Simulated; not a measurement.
**Al₂O₃: density, localisation and related maps**

Input file:

```
crystal:
  lattice:
    - [2.7502044519, 0.0, 0.0]
    - [-1.375102226, 2.381746921, 0.0]
    - [0.0, 0.0, 7.3048180447]
  atoms:
    - { symbol: Al, position: [0.0, 0.0, 0.1911871848] }
    - { symbol: Al, position: [0.0, 0.0, 0.8088128152] }
    - { symbol: O, position: [0.3333333333, 0.6666666667, 0.2931479054] }
    - { symbol: O, position: [0.6666666667, 0.3333333333, 0.0] }
    - { symbol: O, position: [0.3333333333, 0.6666666667, 0.7068520946] }
basis:
  ecutwfc: 520.0
kpoints:
  mp_grid: { grid: [9, 9, 4] }
hamiltonian:
  xc: lda
  dispersion: d3bj
scf:
  occupations: { method: gaussian, width: 0.05 }
output:
  forces: true
  stress: true
  eigenvalues: true
  write_density: true
  write_potential: true
  elf: true
  volumetric_format: npy
```

Run with:

```sh
dft run input.yaml --threads 1 --pin off --max-ram 2048MiB --backend cpu --events-out ev --progress --plain --runs-dir out
```

Below, planes, directions and counts refer to the conventional cell (a = 2.75 Å, b = 2.75 Å, c = 7.30 Å, α = 90.00°, β = 90.00°, γ = 120.00°).

Space group P-6m2; a structure from a database of computed crystals, not necessarily the ambient phase; changed on purpose from its base cell (shift of Al1 along [0 0 1], its symmetry partners moved alike: -0.037 A in the relaxed cell; c/a of the conventional cell at fixed volume 2.6561); not relaxed (largest force 0.8 eV/Å); computed pressure about 4 GPa in this cell.

Method: DFT LDA+D3(BJ), scalar-relativistic, plane waves, PAW.

In a PAW calculation such maps are meaningful between the atoms, not at the nuclei.

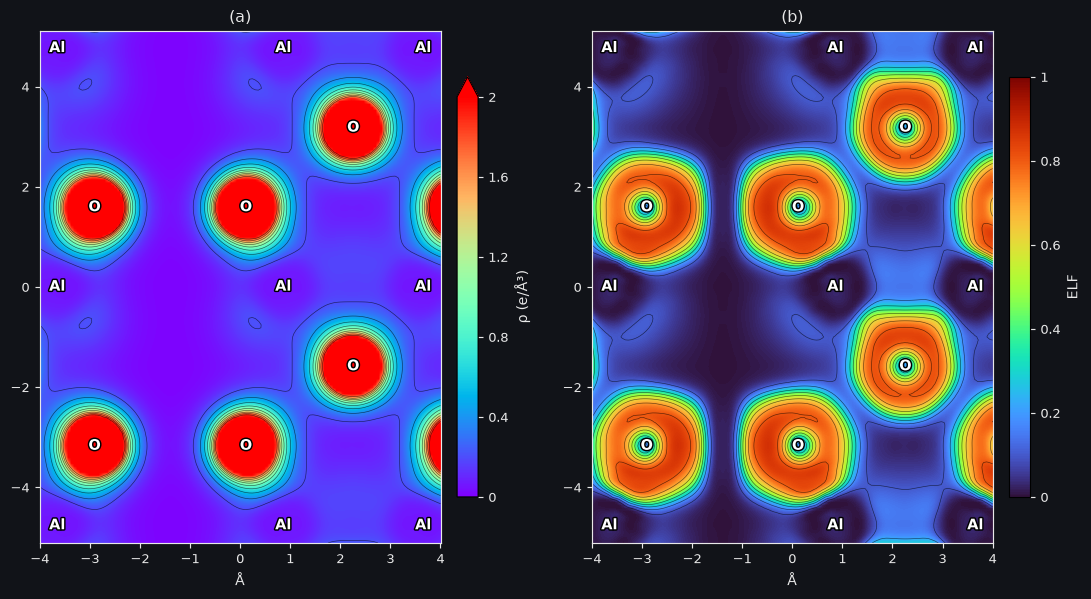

Figure 1. (a) valence electron density; (b) electron localisation function on the (110) plane of the conventional cell.

**Read the bonding off the picture.**

- The section cuts through Al and O sites.
- Al–O (1.75 Å): the density is about 0.81 e/Å³ at the midpoint; the ELF peaks at about 0.85 in the valence shell of O, 0.6 Å from its nucleus, and is about 0.80 at the midpoint.
- Between the atoms the lowest density in this plane is 0.008 e/Å³.
- The ELF also peaks beside O, away from the bonds: lone-pair regions.

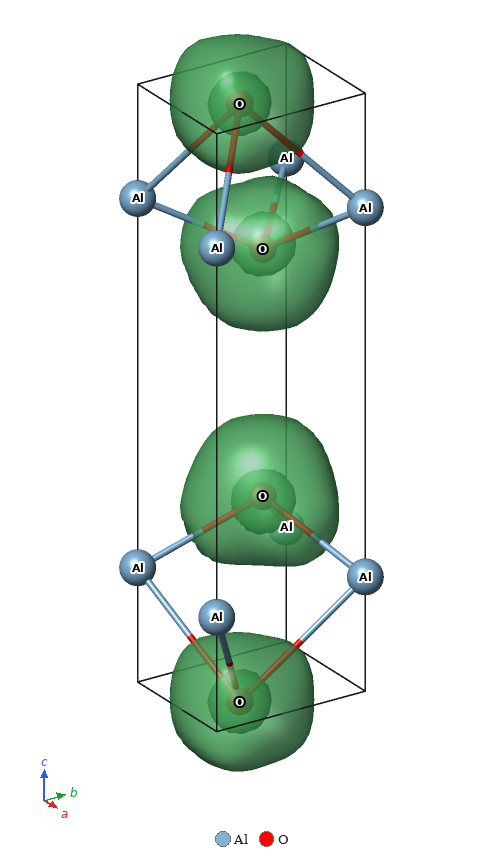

Figure 2. Isosurface of the ELF at 0.7 (green), seen slightly off an axis. Only the valence region is drawn (cores and ρ < 0.01 e/Å³ removed). Sticks mark near contacts.

**Identify the bonds, lone pairs and shells in this picture.**

At this value the surface marks out two regions on O in which the atom's valence shell and bonds are merged and one region wrapped around O (its valence shell), counted in one cell of 5 atoms. Any copies at cell faces, edges or corners count once.

**Does the calculation make it a metal, or give it a gap?**

It is gapped, with a Kohn–Sham gap of 5.4 eV on the k-point mesh, an upper bound to the gap of this method.

The LDA+D3(BJ) single point behind this (5 atoms in its input) took 5.1 s on one thread of Intel Xeon Platinum 8259CL (Skylake/Cascade Lake), with a peak memory of 0.38 GiB. The host was shared, so the time is rough. The program was a development build.
